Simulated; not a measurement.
# CuF₂ bilayer: density of states by element and shell

CuF₂ bilayer, with a = 3.747 Å in the plane. A PBEsol+U calculation by the program (a plane-wave cutoff of 420 eV and 10 × 10 × 1 k-points). An effective U acts on Cu d (6 eV). Moments: Cu 0.8 μB, half of them up and half down, so that they cancel; whether another order lies lower isn't shown here. The curves are smoothed (Gaussian, σ = 0.15 eV). Zero is the top of the valence band. Much of the empty weight without a curve is what the projection leaves unassigned; the run counts them as Cu 4p, though other empty shells have a part in them.

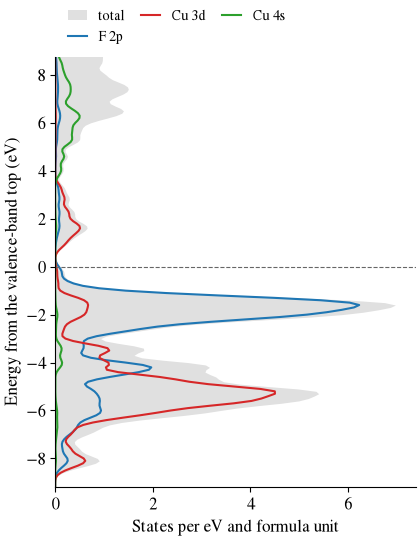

**Where in the plot is the highest peak of filled states, and what makes it?** Near −1.6 eV; mostly F 2p (89 %).

**What are the lowest empty states made of?** Mostly Cu 3d (79 %) with F 2p (13 %), counted over 1.5 eV from the edge.

**Which shell makes up most of the top of the valence band?** Mainly F 2p (81 %) with Cu 3d (17 %), counted over the uppermost 1 eV.

Run time: 41 s on 4 threads of Arm Neoverse V2, shared host (SCF, states at listed k-points, fields at the nuclei and DOS, PBEsol+U, spin-polarised, CuF2, 6 atoms, k-mesh 10×10×1, cutoff 420 eV).
